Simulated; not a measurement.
# Relaxation around P on the O site in Sr₄P₂O

P on the O site in Sr₄P₂O, a crystal with space group I4/mmm: charge state −1, in a supercell of 56 atoms. The atoms were relaxed with PBEsol.

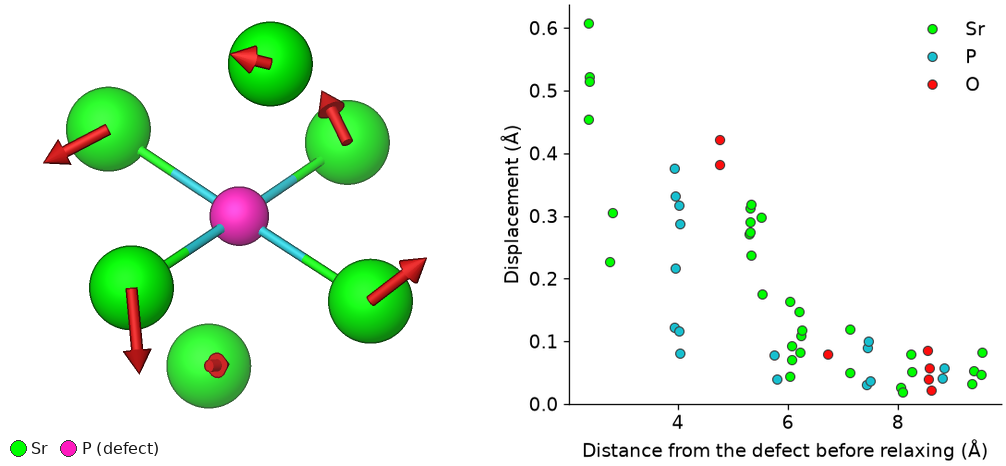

Left: the surroundings of the defect before relaxing, with arrows 2 times as long as the displacements. Right: how far each other atom moves.

The nearest neighbours of the P atom are four Sr. Their distance from it grows from 2.38 to 2.64 Å on average. Most of their motion is sideways. The largest displacement of another atom is 0.61 Å; beyond 4.8 Å, half the shortest distance between a defect and its periodic image, no atom moves by more than 0.43 Å.

Cost of the run (relaxation of atoms, PBEsol, Sr32P17O7, 56 atoms, charge -1, k-mesh 1×1×1, cutoff 420 eV): 2.7 min of wall time on 4 threads of Arm Neoverse V1, shared host.
